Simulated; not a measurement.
System: HgTe, space group F-43m (No. 216).

Starting cell:
```yaml
crystal:
  lattice:
    - [0.00000, 3.32641, 3.32641]
    - [3.32641, 0.00000, 3.32641]
    - [3.32641, 3.32641, 0.00000]
  atoms:
    - { symbol: Hg, position: [0.00000, 0.00000, 0.00000] }
    - { symbol: Te, position: [0.25000, 0.25000, 0.25000] }
```

Method: elastic stress-strain coefficients at zero temperature from small strains of the given cell, Voigt order xx yy zz yz xz xy, Cartesian axes of the cell vectors; plane waves with PAW datasets, Γ-centred k mesh. Level: PBE, no spin polarisation.

- wave cutoff: 420 eV
- k mesh: 12×12×12
- occupations: Fermi–Dirac
- smearing width: 0.15 eV
- ions: relaxed
- strain amplitude: 0.005

Describe the result: the sound velocities against the direction of travel in the xy and xz planes, from the elastic constants and the density.

Along x the longitudinal wave runs at 2.43 km/s and the transverse ones at 1.59 and 1.59 km/s, the same along y and z; along x + y they run at 2.73, 1.59 and 1.00 km/s (density 7.4 g/cm³). Over all directions E runs from 21 to 48 GPa, a ratio of 2.3. E is 21 GPa along x, y and z alike, and 48 GPa along the body diagonal x + y + z. The Hill averages are K = 34 GPa and G = 13 GPa, Poisson's ratio 0.33; K/G = 2.63, above Pugh's empirical 1.75, a sign of ductile behaviour in a metal.

Stiffness matrix C (GPa), Voigt order:
```csv
,xx,yy,zz,yz,xz,xy
xx,43.8,29.0,29.0,0.0,0.0,0.0
yy,29.0,43.8,29.0,0.0,0.0,0.0
zz,29.0,29.0,43.8,0.0,0.0,0.0
yz,0.0,0.0,0.0,18.8,0.0,0.0
xz,0.0,0.0,0.0,0.0,18.8,0.0
xy,0.0,0.0,0.0,0.0,0.0,18.8
```

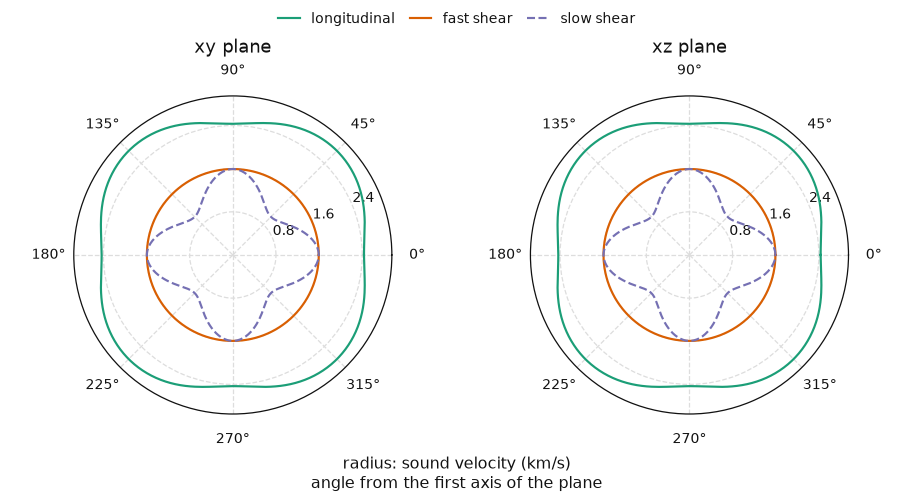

Note: metal sensitive to the k mesh.

The PBE elastic-constant run behind this (2 atoms in its input) took 18 min of wall time on one thread of Intel Xeon at 2.5 GHz (Skylake/Cascade Lake), with a peak memory of 0.78 GiB. Launch command: `dft run input.yaml --threads 1 --pin off --max-ram 3072MiB --backend cpu --events-out ev --progress --plain --runs-dir out`. The host was shared, and the program was a development build.
